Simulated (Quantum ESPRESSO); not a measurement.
## ZnSe (Stilleite): zone-centre phonons

Aim: the zone-centre modes of ZnSe (Stilleite).

Calculated with Quantum ESPRESSO 7.5; DFT LDA, scalar-relativistic, plane waves, GBRV ultrasoft pseudopotentials.

Experimental background.

“Phonon-based partition of (ZnSe-like) semiconductor mixed crystals on approach to their pressure-induced structural transition” (2020, arxiv:2008.07187) quotes from earlier work for ZnSe, zincblende (pure ZnSe, earlier work): Raman mode (TO) about 207 cm⁻¹ [Literature Raman frequency quoted as a normalising parameter in the cross-section model].

### 1. Starting point

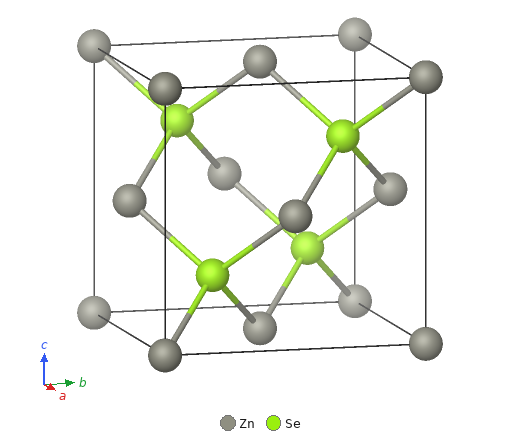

The starting structure, seen slightly off an axis (zinc grey, selenium green). This picture shows the conventional cell, with its axes. Bonds to atoms that aren't drawn are left out. Some periodic images of atoms are drawn too.

### 2. A first look

A cheap run with smearing and empty bands tells whether the crystal has a gap, which decides between fixed occupations and smearing later on.

The input, probe.in:

```
 &control
    calculation='scf',
    prefix='x',
    outdir='./tmp',
    pseudo_dir='./pseudo',
    tprnfor=.true.,
    tstress=.true.,
    verbosity='high',
 /
 &system
    ibrav=0,
    nat=2,
    ntyp=2,
    ecutwfc=45.0,
    ecutrho=270.0,
    occupations='smearing',
    smearing='gaussian',
    degauss=0.01,
 /
 &electrons
    conv_thr=1.0d-07,
    mixing_beta=0.7,
    electron_maxstep=100,
 /
ATOMIC_SPECIES
 Zn     65.3800  Zn.upf
 Se     78.9710  Se.upf
CELL_PARAMETERS angstrom
     0.000000000    2.833800000    2.833800000
     2.833800000    0.000000000    2.833800000
     2.833800000    2.833800000    0.000000000
ATOMIC_POSITIONS crystal
 Zn     0.000000000   0.000000000   0.000000000
 Se     0.250000000   0.250000000   0.250000000
K_POINTS automatic
 6 6 6 0 0 0
```

Run with:

```bash
> OMP_NUM_THREADS=1 mpirun -n 4 pw.x -nk 4 -in probe.in > probe.out
```

Output:

```text
[banners, grids, parts of the stress and lines that vanish by symmetry left out]
Program PWSCF v.7.5
     Message from routine setup:
     using ibrav=0 with symmetry is DISCOURAGED, use correct ibrav instead
[...]
kinetic-energy cutoff     =      45.0000  Ry
     charge density cutoff     =     270.0000  Ry
     scf convergence threshold =      1.0E-07
[...]
Exchange-correlation= SLA  PZ   NOGX NOGC
                           (   1   1   0   0   0   0   0)
[...]
24 Sym. Ops. (no inversion) found
[...]
(     0          1          0      )
                  (     0          0          1      )
[...]
( -0.0000000  1.0000000  0.0000000 )
                  ( -0.0000000  0.0000000  1.0000000 )
[...]
(     1          0         -1      )
                  (     0          0         -1      )
[...]
(  0.0000000  1.0000000 -0.0000000 )
[...]
(     1         -1          0      )
                  (     0         -1          0      )
[...]
(  0.0000000 -0.0000000  1.0000000 )
                  (  0.0000000 -1.0000000  0.0000000 )
[...]
number of k points=    16  Gaussian smearing, width (Ry)=  0.0100
[...]
End of self-consistent calculation
[...]
the Fermi energy is     6.5573 ev
!    total energy              =    -504.52403001 Ry
[...]
convergence has been achieved in   6 iterations
[...]
atom    1 type  1   force =     0.00000000    0.00000000    0.00000000
     atom    2 type  2   force =     0.00000000    0.00000000    0.00000000
[...]
Total force =     0.000000     Total SCF correction =     0.000000
[...]
total   stress  (Ry/bohr**3)                   (kbar)     P=      -33.90
[...]
XML data file, charge density, pseudopotentials, collected wavefunctions

   JOB DONE.
```

The job ended after 6.9 s (4 MPI ranks of AMD EPYC (Zen 3), shared host).

Read from the output:

| Item | Value |
| --- | --- |
| volume per atom | 22.76 Å³ |
| pressure | -3.390 GPa |
| gap on the k-mesh | 1.021 eV |

A gap of 1.0 eV opens on this mesh, so the crystal is taken as an insulator; the start stands at -3.4 GPa.

### 3. Relaxation

The relaxation runs at a cutoff a fifth above that of the response, since stress converges more slowly with the basis than frequencies do. Forces and stress are brought to rest with tight thresholds.

The input, relax.in:

```
 &control
    calculation='vc-relax',
    prefix='x',
    outdir='./tmp',
    pseudo_dir='./pseudo',
    tprnfor=.true.,
    tstress=.true.,
    forc_conv_thr=2.0d-05,
    etot_conv_thr=1.0d-07,
    nstep=40,
 /
 &system
    ibrav=0,
    nat=2,
    ntyp=2,
    ecutwfc=54,
    ecutrho=324.0,
    occupations='fixed',
    nbnd=15,
 /
 &electrons
    conv_thr=1.0d-11,
    mixing_beta=0.7,
    electron_maxstep=100,
 /
 &ions
 /
 &cell
    press_conv_thr=0.2,
 /
ATOMIC_SPECIES
 Zn     65.3800  Zn.upf
 Se     78.9710  Se.upf
CELL_PARAMETERS angstrom
     0.000000000    2.833800000    2.833800000
     2.833800000    0.000000000    2.833800000
     2.833800000    2.833800000    0.000000000
ATOMIC_POSITIONS crystal
 Zn     0.000000000   0.000000000   0.000000000
 Se     0.250000000   0.250000000   0.250000000
K_POINTS automatic
 8 8 8 0 0 0
```

Run with:

```bash
> OMP_NUM_THREADS=1 mpirun -n 4 pw.x -nk 4 -in relax.in > relax.out
```

Output:

```text
[banners, grids, parts of the stress and lines that vanish by symmetry left out]
[banner, memory and clock lines left out]
Program PWSCF v.7.5

[...]
kinetic-energy cutoff     =      54.0000  Ry
     charge density cutoff     =     324.0000  Ry
     scf convergence threshold =      1.0E-11
[...]
energy convergence thresh.=      1.0E-07
     force convergence thresh. =      2.0E-05
     press convergence thresh. =      2.0E-01
     Exchange-correlation= SLA  PZ   NOGX NOGC
                           (   1   1   0   0   0   0   0)
[...]
24 Sym. Ops. (no inversion) found
[...]
number of k points=    29
[...]
End of self-consistent calculation
[...]
highest occupied, lowest unoccupied level (ev):     6.0315    7.0561
!    total energy              =    -504.52597222 Ry
[...]
convergence has been achieved in  10 iterations
[...]
atom    1 type  1   force =    -0.00000000   -0.00000000    0.00000000
     atom    2 type  2   force =     0.00000000   -0.00000000   -0.00000000
     Total force =     0.000000     Total SCF correction =     0.000000
[...]
total   stress  (Ry/bohr**3)                   (kbar)     P=      -33.70
[...]
number of bfgs steps    =   0
[...]
CELL_PARAMETERS (angstrom)
[...]
ATOMIC_POSITIONS (crystal)
Zn               0.0000000000       -0.0000000000       -0.0000000000
Se               0.2500000000        0.2500000000        0.2500000000
[...]
New effective cutoffs (rho, wfc):  327.25   54.61
[...]
End of self-consistent calculation
[...]
highest occupied, lowest unoccupied level (ev):     6.2626    7.3562
!    total energy              =    -504.52698625 Ry
[...]
convergence has been achieved in   7 iterations
[...]
atom    1 type  1   force =    -0.00000000    0.00000000    0.00000000
     atom    2 type  2   force =    -0.00000000    0.00000000    0.00000000
     Total force =     0.000000     Total SCF correction =     0.000000
[...]
total   stress  (Ry/bohr**3)                   (kbar)     P=      -23.35
[...]
number of bfgs steps    =   1
[...]
CELL_PARAMETERS (angstrom)
[...]
ATOMIC_POSITIONS (crystal)
Zn               0.0000000000       -0.0000000000       -0.0000000000
Se               0.2500000000        0.2500000000        0.2500000000
[...]
New effective cutoffs (rho, wfc):  332.98   55.57
[...]
End of self-consistent calculation
[...]
highest occupied, lowest unoccupied level (ev):     6.6205    7.8202
!    total energy              =    -504.52777345 Ry
[...]
convergence has been achieved in   9 iterations
[...]
atom    1 type  1   force =     0.00000000    0.00000000    0.00000000
     atom    2 type  2   force =     0.00000000   -0.00000000    0.00000000
     Total force =     0.000000     Total SCF correction =     0.000000
[...]
total   stress  (Ry/bohr**3)                   (kbar)     P=       -6.15
[...]
number of bfgs steps    =   2
[...]
CELL_PARAMETERS (angstrom)
[...]
ATOMIC_POSITIONS (crystal)
[...]
New effective cutoffs (rho, wfc):  335.02   55.91
[...]
End of self-consistent calculation
[...]
highest occupied, lowest unoccupied level (ev):     6.7486    7.9861
!    total energy              =    -504.52782338 Ry
[...]
convergence has been achieved in   8 iterations
[...]
atom    1 type  1   force =     0.00000000   -0.00000000   -0.00000000
     atom    2 type  2   force =    -0.00000000   -0.00000000   -0.00000000
     Total force =     0.000000     Total SCF correction =     0.000000
[...]
total   stress  (Ry/bohr**3)                   (kbar)     P=        0.38
[...]
number of bfgs steps    =   3
[...]
CELL_PARAMETERS (angstrom)
[...]
ATOMIC_POSITIONS (crystal)
[...]
New effective cutoffs (rho, wfc):  334.90   55.89
[...]
End of self-consistent calculation
[...]
highest occupied, lowest unoccupied level (ev):     6.7410    7.9763
!    total energy              =    -504.52782476 Ry
[...]
convergence has been achieved in   6 iterations
[...]
atom    1 type  1   force =    -0.00000000    0.00000000   -0.00000000
     atom    2 type  2   force =     0.00000000   -0.00000000    0.00000000
     Total force =     0.000000     Total SCF correction =     0.000000
[...]
total   stress  (Ry/bohr**3)                   (kbar)     P=       -0.00
[...]
number of bfgs steps    =   4
[...]
small trust_radius: resetting bfgs history
[...]
CELL_PARAMETERS (angstrom)
[...]
ATOMIC_POSITIONS (crystal)
[...]
New effective cutoffs (rho, wfc):  334.90   55.89
[...]
End of self-consistent calculation
[...]
highest occupied, lowest unoccupied level (ev):     6.7411    7.9763
!    total energy              =    -504.52782476 Ry
[...]
convergence has been achieved in   1 iterations
[...]
atom    1 type  1   force =     0.00000000    0.00000000    0.00000000
     atom    2 type  2   force =     0.00000000    0.00000000    0.00000000
     Total force =     0.000000     Total SCF correction =     0.000000
[...]
total   stress  (Ry/bohr**3)                   (kbar)     P=        0.01
[...]
bfgs converged in   6 scf cycles and   5 bfgs steps
[...]
End of BFGS Geometry Optimization
     Final enthalpy           =    -504.5278247636 Ry
     File ./tmp/x.bfgs deleted, as requested
[...]
CELL_PARAMETERS (angstrom)
[...]
ATOMIC_POSITIONS (crystal)
Zn               0.0000000000        0.0000000000       -0.0000000000
Se               0.2500000000        0.2500000000        0.2500000000
[...]
Final scf calculation at the relaxed structure.
[...]
kinetic-energy cutoff     =      54.0000  Ry
     charge density cutoff     =     324.0000  Ry
     scf convergence threshold =      1.0E-13
[...]
press convergence thresh. =      2.0E-01
     Exchange-correlation= SLA  PZ   NOGX NOGC
                           (   1   1   0   0   0   0   0)
[...]
24 Sym. Ops. (no inversion) found
[...]
number of k points=    29
[...]
End of self-consistent calculation
[...]
highest occupied, lowest unoccupied level (ev):     6.7411    7.9764
!    total energy              =    -504.52773626 Ry
[...]
convergence has been achieved in  11 iterations
[...]
atom    1 type  1   force =     0.00000000    0.00000000   -0.00000000
     atom    2 type  2   force =    -0.00000000    0.00000000    0.00000000
     Total force =     0.000000     Total SCF correction =     0.000000
[...]
total   stress  (Ry/bohr**3)                   (kbar)     P=       -0.61
[...]
XML data file, charge density, pseudopotentials, collected wavefunctions
```

Wall time 63 s (4 MPI ranks).

Relaxation path:

| step | energy less that of the first step (eV) | largest force (eV/Å) | pressure (GPa) | volume (Å³) |
| --- | --- | --- | --- | --- |
| 1 | 0.0000 | 0.0000 | -3.37 | 45.51 |
| 2 | -0.0138 | 0.0000 | -2.33 | 44.74 |
| 3 | -0.0245 | 0.0000 | -0.61 | 43.59 |
| 4 | -0.0252 | 0.0000 | 0.04 | 43.19 |
| 5 | -0.0252 | 0.0000 | 0.00 | 43.21 |
| 6 | -0.0252 | 0.0000 | 0.00 | 43.21 |
| 7 | -0.0240 | 0.0000 | -0.06 | 43.21 |

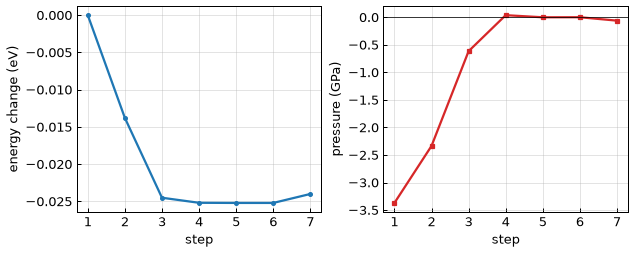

Energy and pressure along the relaxation.

| conventional cell, symmetrised | before | after | change |
| --- | --- | --- | --- |
| a (Å) | 5.668 | 5.570 | -1.7 % |
| b (Å) | 5.668 | 5.570 | -1.7 % |
| c (Å) | 5.668 | 5.570 | -1.7 % |
| volume (Å³/atom) | 22.76 | 21.61 | -5.1 % |

The relaxed structure:

```xyz
2
Lattice="0.0000 2.7852 2.7852 2.7852 0.0000 2.7852 2.7852 2.7852 0.0000" Properties=species:S:1:pos:R:3 pbc="T T T"
Zn    0.0000    0.0000    0.0000
Se    1.3926    1.3926    1.3926
```

The last row of the table of steps is pw.x's closing run on a basis chosen anew for the final cell, so its energy can jump.

Read from the output:

```
volume per atom   : 21.61 Å³
pressure          : -0.061 GPa
gap on the k-mesh : 1.235 eV
```

The volume changes by -5.1 % from the cell with which this run began.

### 4. Ground state

The response is built on this ground state, so it is converged far tighter than an energy would need. With a gap, occupations are fixed, which also allows the response to an electric field.

The input, scf.in:

```
 &control
    calculation='scf',
    prefix='x',
    outdir='./tmp',
    pseudo_dir='./pseudo',
    tprnfor=.true.,
    tstress=.true.,
 /
 &system
    ibrav=0,
    nat=2,
    ntyp=2,
    ecutwfc=45.0,
    ecutrho=270.0,
    occupations='fixed',
    nbnd=15,
 /
 &electrons
    conv_thr=1.0d-12,
    mixing_beta=0.7,
    electron_maxstep=100,
 /
ATOMIC_SPECIES
 Zn     65.3800  Zn.upf
 Se     78.9710  Se.upf
CELL_PARAMETERS angstrom
     0.000000000    2.785221774    2.785221774
     2.785221774    0.000000000    2.785221774
     2.785221774    2.785221774    0.000000000
ATOMIC_POSITIONS crystal
 Zn     0.000000000   0.000000000   0.000000000
 Se     0.250000000   0.250000000   0.250000000
K_POINTS automatic
 8 8 8 0 0 0
```

Run with:

```bash
> OMP_NUM_THREADS=1 mpirun -n 4 pw.x -nk 4 -in scf.in > scf.out
```

Output:

```text
[banners, grids, parts of the stress and lines that vanish by symmetry left out]
[banner, memory and clock lines left out]
Program PWSCF v.7.5

[...]
kinetic-energy cutoff     =      45.0000  Ry
     charge density cutoff     =     270.0000  Ry
     scf convergence threshold =      1.0E-12
[...]
Exchange-correlation= SLA  PZ   NOGX NOGC
                           (   1   1   0   0   0   0   0)
[...]
24 Sym. Ops. (no inversion) found
[...]
number of k points=    29
[...]
End of self-consistent calculation
[...]
highest occupied, lowest unoccupied level (ev):     6.7416    7.9762
!    total energy              =    -504.52623214 Ry
[...]
convergence has been achieved in  11 iterations
[...]
atom    1 type  1   force =    -0.00000000   -0.00000000   -0.00000000
     atom    2 type  2   force =     0.00000000    0.00000000    0.00000000
     Total force =     0.000000     Total SCF correction =     0.000000
[...]
total   stress  (Ry/bohr**3)                   (kbar)     P=       -2.32
[...]
XML data file, charge density, pseudopotentials, collected wavefunctions
```

Wall time 13 s (4 MPI ranks); 48 s of CPU time.

Numbers from this step:

* pressure: -0.2320 GPa

The cell stands at -0.23 GPa, close enough for stiff modes, while soft ones can move.

(Part 1 of 2 ends here.)

[Host names and launcher messages were left out of these logs when they were recorded.]

[Logs are printed without paths, hosts, clocks, repeated set-up lines and the standing remarks that a program may print on its own settings, such as how far it seeks lower states.]

[Hosts, paths, dates, database ids (printed as entryN), source tags and the programs' standing remarks are cut or masked in the printed files.]
